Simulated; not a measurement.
# What the image correction does: Br_i in CsBr

A Br interstitial, placed in a void with 4 neighbours (Br_i) in CsBr (Pm3̄m), in a supercell of 54 atoms. The total energies were computed with PBEsol. The same total energies are turned into formation energies twice: with the image charges screened by the host's static dielectric constant, and with no screening of the image charge.

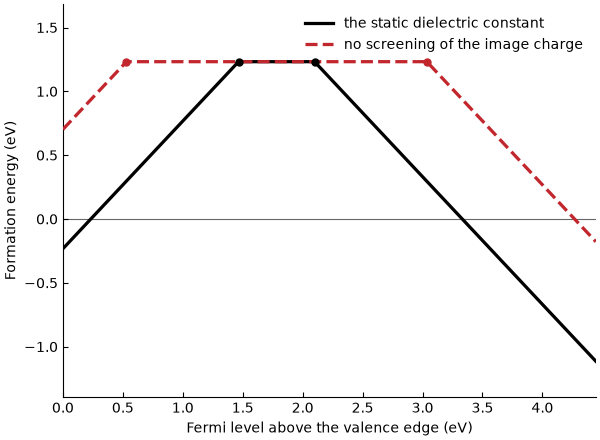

```
charge state  static dielectric constant (eV)  no screening of the image charge (eV)  difference (eV)
          +1                            −0.23                                   0.70             0.93
           0                             1.23                                   1.23             0.00
          −1                             3.33                                   4.27             0.94
```

The image correction then takes the full Coulomb energy of point charges in vacuum; the state −1 shifts up by 0.94 eV, while the neutral one stays. ε(+1/0) moves from 1.47 to 0.53 eV above the valence edge. Energies are for the Fermi level at the valence edge, with pure elements as references.

Wall times in the study that this comes from, which may hold more runs than are used here, all on 8 threads of Arm Neoverse V2, shared host:

| run | level | formula | atoms | charge | k-mesh | cutoff | runs | wall time |
| --- | --- | --- | --- | --- | --- | --- | --- | --- |
| relaxation of atoms | PBEsol | Cs27Br28 | 55 | -1 | 1×1×1 | 420 eV | 1 | 86 s |
| relaxation of atoms | PBEsol, spin-polarised | Cs27Br28 | 55 | 0 | 1×1×1 | 420 eV | 1 | 3.1 min |
| relaxation of atoms | PBEsol | Cs27Br28 | 55 | +1 | 1×1×1 | 420 eV | 1 | 2.9 min |
| SCF and bands | PBEsol | CsBr | 2 | 0 | 3×3×3 | 420 eV | 1 | 1.1 s |
| SCF, from a saved state | PBEsol | Cs27Br28 | 55 | -1 | 2×2×2 | 420 eV | 1 | 94 s |
| SCF, from a saved state | PBEsol, spin-polarised | Cs27Br28 | 55 | 0 | 2×2×2 | 420 eV | 2 | 3.5 to 3.7 min each |
| SCF and fields at the nuclei, from a saved state | PBEsol, spin-polarised | Cs27Br28 | 55 | 0 | 2×2×2 | 420 eV | 1 | 3.2 min |
| SCF, from a saved state | PBEsol | Cs27Br28 | 55 | +1 | 2×2×2 | 420 eV | 1 | 1.8 min |
| SCF and bands | PBEsol | CsBr | 2 | 0 | 6×6×6 | 420 eV | 1 | 0.77 s |
| place-levels (post-processing) | PBEsol | Cs27Br28 | 55 | 0 | – | – | 1 | 0.27 s |
| place-levels (post-processing) (altered settings) | PBEsol | Cs27Br28 | 55 | 0 | – | – | 1 | 0.27 s |

Each time is that of one step. Some steps read the files of earlier runs, which need not all be listed here.
